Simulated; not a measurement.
## Geometry relaxation of NbReMo (part 1 of 2)

NbReMo (Fmm2, 3 atoms in the cell), computed with DFT r2SCAN, scalar-relativistic, plane waves, PAW, no spin polarisation.

The structure derives from a Materials Project entry. Figures and captions count atoms from 1; the log counts them from 0 in places.

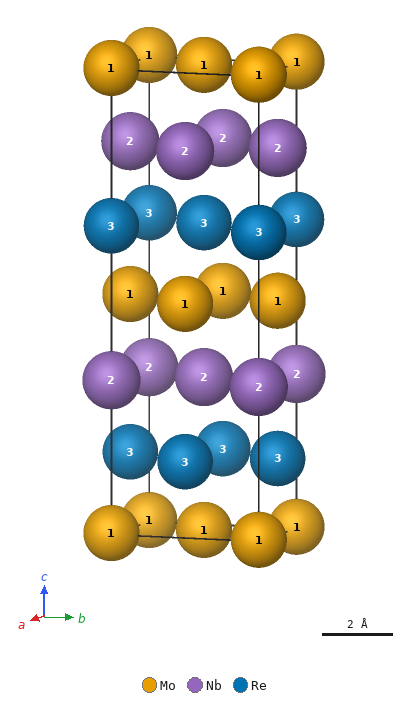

Fig. 1: The structure as given in the input (spheres-only view of the cell 4 times as large as that of the calculation, set on its symmetry axes, seen slightly off an axis; atoms are numbered from 1 in the order of the input). An atom can appear more than once, as a periodic image.

Input:
```yaml
crystal:
  lattice:
    - [0.0, 2.2672612817, 6.7804368425]
    - [1.5966541984, 0.0, 6.7804368425]
    - [1.5966541984, 2.2672612817, 0.0]
  atoms:
    - { symbol: Mo, position: [0.996449, 0.996449, 0.003551] }
    - { symbol: Nb, position: [0.667849, 0.667849, 0.332151] }
    - { symbol: Re, position: [0.335704, 0.335704, 0.664296] }
basis:
  ecutwfc: 500
  ecutrho_ratio: 4
kpoints:
  mp_grid: { grid: [14, 14, 14] }
hamiltonian:
  xc: r2scan
scf:
  occupations: { method: gaussian, width: 0.05 }
output:
  forces: true
  stress: true
  eigenvalues: true
relax:
  f_tol: 0.02
  max_steps: 40
  cell: { stress_tol: 0.2, fix: [volume] }
```

Machine: 4 threads of Intel Xeon (Granite Rapids), 32 GiB of memory available, shared host.

Launched with:
```bash
dft run input.yaml --threads 4 --pin off --max-ram 9216MiB --backend cpu --events-out ev --progress --plain --runs-dir out
```

Output:
```
basis.fft_grid_basis auto: the FFT boxes are laid along the combinations [[1, -1, 0], [0, 1, 0], [0, 0, 1]] of the cell's own vectors, 2.773, 6.966 and 2.773 Å long. The dense box has 24×54×24 points. Along the cell's own vectors, as sized, it would have 54×54×24, 2.25 times as many. basis.fft_grid_basis: typed keeps the cell's own vectors: state it where this run's energies or levels are differenced outside the engine with another run's, or held beside a run that keeps those vectors.
Engine: dft, x86_64-unknown-linux-gnu
Pseudopotentials: kind: paw
Pseudopotential: Mo, paw, valence charge 14, recommended cutoff 500 eV (meta_gga), Mo.paw
Pseudopotential: Nb, paw, valence charge 13, recommended cutoff 500 eV (meta_gga), Nb.paw
Pseudopotential: Re, paw, valence charge 15, recommended cutoff 500 eV (meta_gga), Re.paw
Functional definition: r2SCAN
  parameter k0 = 0.174
  parameter k1 = 0.065
  parameter a1 = 4.9479
  exchange = r2scan_x(k0 = k0, k1 = k1, a1 = a1)
  correlation = r2scan_c
Crystal: 3 atoms, lattice volume = 49.091 Å³
Basis set: ecut = 500 eV, 1225 PW (Γ), FFT grids on a1−a2, a2, a3, exchange–correlation on 96×216×96 points (64 copies of the dense FFT grid, shifted against one another)
Bands: 26, of which v1, the nominal top of the filled ones, is band 21 counted from 1 (20 counted from 0)
Symmetry: 4 space group operations
Space group: Fmm2 (ITA 42), of the structure as read, at distance tolerance 3.7e-5 Å
k-points: 428 of 2744 (time reversal used)
Non-local potential: Mo, projectors of the file, l = 0: 3, l = 1: 2, l = 2: 2, l = 3: 1
Non-local potential: Nb, projectors of the file, l = 0: 3, l = 1: 2, l = 2: 2, l = 3: 1
Non-local potential: Re, projectors of the file, l = 0: 3, l = 1: 2, l = 2: 2, l = 3: 1
PAW form: soft (Blöchl's): semilocal exchange-correlation on the pseudo side does not see the compensation charge
PAW frozen core: Mo, regenerated for the run's functional (the file was generated under x = pbe(κ = 0.804, μ = 0.2195149727645171), c = pbe(β = 0.06672455060314922))
PAW frozen core: Nb, regenerated for the run's functional (the file was generated under x = pbe(κ = 0.804, μ = 0.2195149727645171), c = pbe(β = 0.06672455060314922))
PAW frozen core: Re, regenerated for the run's functional (the file was generated under x = pbe(κ = 0.804, μ = 0.2195149727645171), c = pbe(β = 0.06672455060314922))
PAW one-centre angular grid: Mo, 590 points (default); XC on 160 Gauss nodes
PAW one-centre angular grid: Nb, 590 points (default); XC on 160 Gauss nodes
PAW one-centre angular grid: Re, 590 points (default); XC on 160 Gauss nodes
Initial density: superposition of atomic densities (neutral atoms: chi_scale 0, normalization atom), corrected by the library's trained network
Initial wavefunctions: pseudopotential atomic-orbital guess
Functional: x = r2scan, c = r2scan; τ floored in thin density (d = 2e-4 eV/Å³)
SCF iter   1: F=—  HF=-20412.294197 eV  |F-HF|=—  |Δ(HF+E_count)|=         —  Δρ=1.16e-2  dr2=1.09e-1  dr2_τ=1.23e-1  ethr=1.77e-3  ⟨swp⟩=5.3  Hψ=42247  notcnv=0
preconditioner: auto → Kerker (q_TF=auto, 2.658 Å⁻¹)  [metal: Δε(μ)=0.001 eV  Ē_g=4.932 eV  σ=0.050 eV  W_gap=0.01  n_scr=12 (ndim 8)  ℏωp=22.5 eV  f_vac=0.000  D(μ)=1.29/eV (n_scr^D=4)]
SCF iter   2: F=—  HF=-20412.298521 eV  |F-HF|=—  |Δ(HF+E_count)|=   4.32e-3  Δρ=5.27e-3  dr2=1.73e-2  dr2_τ=4.92e-3  ethr=2.61e-4  ⟨swp⟩=2.0  Hψ=16332  notcnv=0  defer=312
SCF iter   3: F=—  HF=-20412.298227 eV  |F-HF|=—  |Δ(HF+E_count)|=   2.94e-4  Δρ=3.03e-3  dr2=4.07e-3  dr2_τ=3.71e-4  ethr=4.11e-5  ⟨swp⟩=1.1  Hψ=10839  notcnv=0  defer=312
SCF iter   4: F=—  HF=-20412.298153 eV  |F-HF|=—  |Δ(HF+E_count)|=   7.36e-5  Δρ=4.47e-4  dr2=3.34e-4  dr2_τ=2.05e-5  ethr=9.69e-6  ⟨swp⟩=2.0  Hψ=16052  notcnv=0  defer=312
SCF iter   5: F=—  HF=-20412.298149 eV  |F-HF|=—  |Δ(HF+E_count)|=   4.56e-6  Δρ=1.34e-4  dr2=1.81e-5  dr2_τ=4.21e-6  ethr=7.95e-7  ⟨swp⟩=2.2  Hψ=13029  notcnv=0  defer=312
SCF iter   6: F=—  HF=-20412.298148 eV  |F-HF|=—  |Δ(HF+E_count)|=   4.58e-7  Δρ=4.41e-5  dr2=4.28e-6  dr2_τ=4.02e-7  ethr=4.32e-8  ⟨swp⟩=2.0  Hψ=14073  notcnv=0  defer=312
SCF iter   7: F=—  HF=-20412.298148 eV  |F-HF|=—  |Δ(HF+E_count)|=   2.61e-7  Δρ=1.46e-5  dr2=2.87e-7  dr2_τ=7.44e-9  ethr=1.02e-8  ⟨swp⟩=1.5  Hψ=11077  notcnv=0  defer=312
SCF iter   8: F=-20412.298148 eV  HF=-20412.298148 eV  |F-HF|=1.49e-8  |Δ(HF+E_count)|=   4.37e-9  Δρ=4.25e-6  dr2=2.01e-8  dr2_τ=1.15e-9  ethr=2.38e-10  ⟨swp⟩=6.8  Hψ=39241  notcnv=0
SCF 1 converged in 8 iterations: F = -20412.298148 eV  dr2 = 2.01e-8
  greatest PAW one-centre occupation: 1.000 electrons in one spin orbital (limit 2), on the Nb atom at site 1 (counted from 0), in its partial waves of l = 0
relax step   1: F+E_penalty+E_count = -20412.29814808 eV  Δ(F+E_penalty+E_count) = +0.000e0 eV  max|allowed force component| = 1.947e-1 eV/Å  Δτ_max = 0.0000 Å  P = -5.812 GPa  Ω = 49.091 Å³  fix = [volume]  reactions: volume -5.812 GPa  (8 SCF iters, dr2 threshold 1.00e-7 eV, accepted)
Basis set: ecut = 500 eV, 1233 PW (Γ), FFT grids on a1−a2, a2, a3, exchange–correlation on 96×216×96 points (64 copies of the dense FFT grid, shifted against one another)
Initial density: handed on by an earlier stage of this run
Initial wavefunctions: those handed on with the density
iter 1 solved again at ethr=4.17e-5 eV; its pass at ethr=3.10e-3 eV (dr2=1.75e-2 eV) is discarded
SCF iter   1: F=—  HF=-20412.225006 eV  |F-HF|=—  |Δ(HF+E_count)|=         —  Δρ=4.41e-3  dr2=1.72e-2  dr2_τ=1.29e-1  ethr=4.17e-5  ⟨swp⟩=1.0  Hψ=58357  notcnv=0
preconditioner: auto → Kerker (q_TF=auto, 2.658 Å⁻¹)  [metal: Δε(μ)=0.003 eV  Ē_g=4.928 eV  σ=0.050 eV  W_gap=0.03  n_scr=12 (ndim 8)  ℏωp=22.5 eV  f_vac=0.000  D(μ)=1.08/eV (n_scr^D=4)]
SCF iter   2: F=—  HF=-20412.293746 eV  |F-HF|=—  |Δ(HF+E_count)|=   6.87e-2  Δρ=2.45e-3  dr2=2.01e-3  dr2_τ=4.25e-4  ethr=4.09e-5  ⟨swp⟩=2.0  Hψ=21833  notcnv=0
SCF iter   3: F=—  HF=-20412.294240 eV  |F-HF|=—  |Δ(HF+E_count)|=   4.93e-4  Δρ=1.13e-3  dr2=6.93e-4  dr2_τ=9.52e-5  ethr=4.78e-6  ⟨swp⟩=2.0  Hψ=15099  notcnv=0
SCF iter   4: F=—  HF=-20412.294346 eV  |F-HF|=—  |Δ(HF+E_count)|=   1.06e-4  Δρ=2.49e-4  dr2=6.72e-5  dr2_τ=9.26e-6  ethr=1.65e-6  ⟨swp⟩=2.2  Hψ=19506  notcnv=0
SCF iter   5: F=—  HF=-20412.294340 eV  |F-HF|=—  |Δ(HF+E_count)|=   6.23e-6  Δρ=1.21e-4  dr2=1.35e-5  dr2_τ=7.35e-7  ethr=1.60e-7  ⟨swp⟩=2.4  Hψ=16341  notcnv=0
SCF iter   6: F=—  HF=-20412.294339 eV  |F-HF|=—  |Δ(HF+E_count)|=   1.02e-6  Δρ=2.47e-5  dr2=4.87e-7  dr2_τ=4.38e-8  ethr=3.21e-8  ⟨swp⟩=2.0  Hψ=14363  notcnv=0
SCF iter   7: F=-20412.294339 eV  HF=-20412.294339 eV  |F-HF|=3.11e-8  |Δ(HF+E_count)|=   5.94e-8  Δρ=6.79e-6  dr2=5.06e-8  dr2_τ=3.33e-9  ethr=7.14e-10  ⟨swp⟩=5.0  Hψ=40305  notcnv=0
SCF 2 converged in 7 iterations: F = -20412.294339 eV  dr2 = 5.06e-8
relax step   2: F+E_penalty+E_count = -20412.29433882 eV  Δ(F+E_penalty+E_count) = +3.809e-3 eV  max|allowed force component| = 3.549e-1 eV/Å  Δτ_max = 0.0288 Å  P = -5.263 GPa  Ω = 49.091 Å³  fix = [volume]  (7 SCF iters, dr2 threshold 3.00e-7 eV, rejected (line search))
Basis set: ecut = 500 eV, 1237 PW (Γ), FFT grids on a1−a2, a2, a3, exchange–correlation on 96×216×96 points (64 copies of the dense FFT grid, shifted against one another)
iter 1 solved again at ethr=1.73e-5 eV; its pass at ethr=3.10e-3 eV (dr2=7.25e-3 eV) is discarded
SCF iter   1: F=—  HF=-20412.270919 eV  |F-HF|=—  |Δ(HF+E_count)|=         —  Δρ=2.76e-3  dr2=7.22e-3  dr2_τ=5.28e-2  ethr=1.73e-5  ⟨swp⟩=2.8  Hψ=57536  notcnv=0
preconditioner: auto → Kerker (q_TF=auto, 2.658 Å⁻¹)  [metal: Δε(μ)=0.001 eV  Ē_g=4.915 eV  σ=0.050 eV  W_gap=0.01  n_scr=12 (ndim 8)  ℏωp=22.5 eV  f_vac=0.000  D(μ)=1.26/eV (n_scr^D=4)]
SCF iter   2: F=—  HF=-20412.299640 eV  |F-HF|=—  |Δ(HF+E_count)|=   2.87e-2  Δρ=1.60e-3  dr2=1.23e-3  dr2_τ=1.30e-4  ethr=1.72e-5  ⟨swp⟩=2.0  Hψ=21672  notcnv=0
SCF iter   3: F=—  HF=-20412.299836 eV  |F-HF|=—  |Δ(HF+E_count)|=   1.96e-4  Δρ=5.41e-4  dr2=1.80e-4  dr2_τ=2.32e-5  ethr=2.94e-6  ⟨swp⟩=2.0  Hψ=16110  notcnv=0
SCF iter   4: F=—  HF=-20412.299851 eV  |F-HF|=—  |Δ(HF+E_count)|=   1.56e-5  Δρ=1.58e-4  dr2=5.44e-5  dr2_τ=7.63e-6  ethr=4.29e-7  ⟨swp⟩=2.6  Hψ=16977  notcnv=0
SCF iter   5: F=—  HF=-20412.299848 eV  |F-HF|=—  |Δ(HF+E_count)|=   3.30e-6  Δρ=8.41e-5  dr2=5.18e-6  dr2_τ=3.42e-7  ethr=1.30e-7  ⟨swp⟩=1.4  Hψ=11424  notcnv=0
SCF iter   6: F=—  HF=-20412.299847 eV  |F-HF|=—  |Δ(HF+E_count)|=   6.20e-7  Δρ=1.79e-5  dr2=1.09e-7  dr2_τ=2.11e-8  ethr=1.23e-8  ⟨swp⟩=2.0  Hψ=14685  notcnv=0
SCF iter   7: F=—  HF=-20412.299848 eV  |F-HF|=—  |Δ(HF+E_count)|=   1.96e-7  Δρ=5.08e-6  dr2=3.99e-8  dr2_τ=3.85e-9  ethr=2.60e-10  ⟨swp⟩=2.0  Hψ=17135  notcnv=0
SCF iter   8: F=—  HF=-20412.299848 eV  |F-HF|=—  |Δ(HF+E_count)|=  4.69e-10  Δρ=2.22e-6  dr2=2.91e-9  dr2_τ=2.36e-10  ethr=9.51e-11  ⟨swp⟩=1.6  Hψ=11780  notcnv=0
SCF iter   9: F=-20412.299848 eV  HF=-20412.299848 eV  |F-HF|=1.16e-10  |Δ(HF+E_count)|=  1.60e-10  Δρ=4.70e-7  dr2=1.67e-10  dr2_τ=2.29e-11  ethr=1.14e-12  ⟨swp⟩=4.5  Hψ=40014  notcnv=0
SCF 3 converged in 9 iterations: F = -20412.299848 eV  dr2 = 1.67e-10
relax step   3: F+E_penalty+E_count = -20412.29984768 eV  Δ(F+E_penalty+E_count) = -1.700e-3 eV  max|allowed force component| = 1.521e-2 eV/Å  Δτ_max = 0.0105 Å  P = -5.662 GPa  Ω = 49.091 Å³  energy of the carried Pulay correction = +7.382e-18 eV  fix = [volume]  reactions: volume -5.662 GPa  (9 SCF iters, accepted)
Basis set: ecut = 500 eV, 1229 PW (Γ), FFT grids on a1−a2, a2, a3, exchange–correlation on 96×216×96 points (64 copies of the dense FFT grid, shifted against one another)
iter 1 solved again at ethr=9.76e-8 eV; its pass at ethr=3.10e-3 eV (dr2=4.10e-5 eV) is discarded
SCF iter   1: F=—  HF=-20412.299814 eV  |F-HF|=—  |Δ(HF+E_count)|=         —  Δρ=1.50e-4  dr2=4.11e-5  dr2_τ=1.37e-4  ethr=9.76e-8  ⟨swp⟩=2.2  Hψ=55328  notcnv=0
preconditioner: auto → Kerker (q_TF=auto, 2.658 Å⁻¹)  [metal: Δε(μ)=0.008 eV  Ē_g=4.917 eV  σ=0.050 eV  W_gap=0.09  n_scr=12 (ndim 8)  ℏωp=22.5 eV  f_vac=0.000  D(μ)=1.25/eV (n_scr^D=4)]
SCF iter   2: F=—  HF=-20412.299867 eV  |F-HF|=—  |Δ(HF+E_count)|=   5.33e-5  Δρ=7.34e-5  dr2=4.36e-6  dr2_τ=5.45e-7  ethr=9.76e-8  ⟨swp⟩=2.1  Hψ=17615  notcnv=0
SCF iter   3: F=—  HF=-20412.299867 eV  |F-HF|=—  |Δ(HF+E_count)|=   1.06e-7  Δρ=3.28e-5  dr2=1.43e-6  dr2_τ=8.14e-8  ethr=1.04e-8  ⟨swp⟩=1.2  Hψ=11753  notcnv=0
SCF iter   4: F=-20412.299867 eV  HF=-20412.299867 eV  |F-HF|=7.19e-8  |Δ(HF+E_count)|=   7.88e-8  Δρ=8.62e-6  dr2=9.32e-8  dr2_τ=1.93e-8  ethr=2.43e-10  ⟨swp⟩=3.0  Hψ=43502  notcnv=0
SCF 4 converged in 4 iterations: F = -20412.299867 eV  dr2 = 9.32e-8
relax step   4: F+E_penalty+E_count = -20412.29986735 eV  Δ(F+E_penalty+E_count) = -1.966e-5 eV  max|allowed force component| = 1.878e-3 eV/Å  Δτ_max = 0.0008 Å  P = -5.669 GPa  Ω = 49.091 Å³  energy of the carried Pulay correction = -3.691e-18 eV  fix = [volume]  reactions: volume -5.669 GPa  (4 SCF iters, dr2 threshold 1.02e-7 eV, accepted)
Initial wavefunctions: pseudopotential atomic-orbital guess (no wavefunctions were taken with the density)
iter 1 solved again at ethr=4.31e-8 eV; its pass at ethr=3.10e-3 eV (dr2=1.81e-5 eV) is discarded
```

Timing: the r2SCAN fixed-volume relaxation behind this (3 atoms in its input) needed 67 s of wall time on 4 threads of Intel Xeon 6975P-C (Granite Rapids). The machine was shared, and the program was a development build.
